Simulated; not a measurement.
# Ca₂Si: zone-centre modes as displacements

Ca₂Si in the cubic space group Fm3̄m; a = 7.002 Å. Drawn are two of the zone-centre modes. The arrows give direction and relative size of each atom's displacement. Modes computed with LDA by linear response (a plane-wave cutoff of 420 eV and 8 × 8 × 8 k-points), at the computed lattice constants.

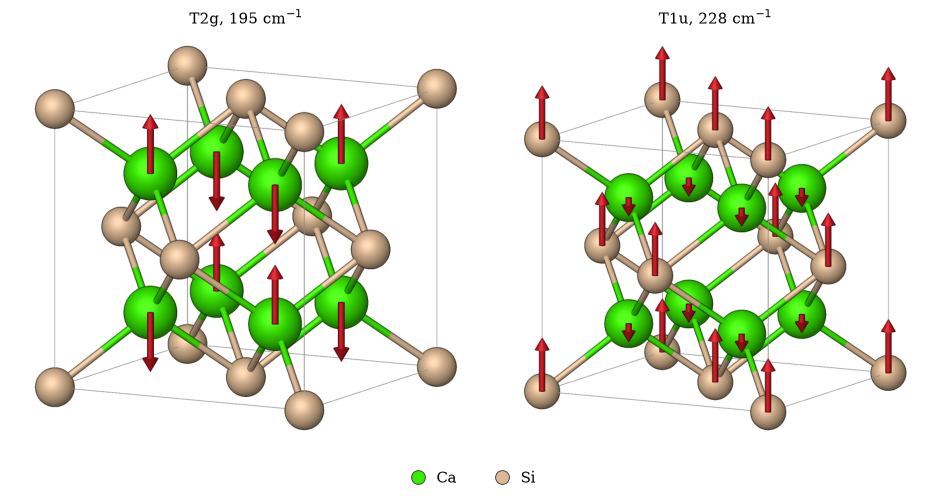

The T2g mode at 195 cm⁻¹ is threefold, so the motion can also point elsewhere; in it the Si atom stays at rest and the Ca atoms move. It is seen in Raman scattering. The T1u mode at 228 cm⁻¹ is threefold, so the motion can also point elsewhere; in it Si has 74 % of the kinetic energy. For polar vibrations these are the transverse frequencies; the longitudinal partner, which the crystal's own electric field lifts, lies higher.

The run says nothing on whether this crystal structure is the stable one.

Measured cost: 2.3 min on 4 threads of Arm Neoverse V2, shared host (DFPT phonons and Raman tensors, LDA, Ca2Si, 3 atoms, k-mesh 8×8×8, cutoff 420 eV).
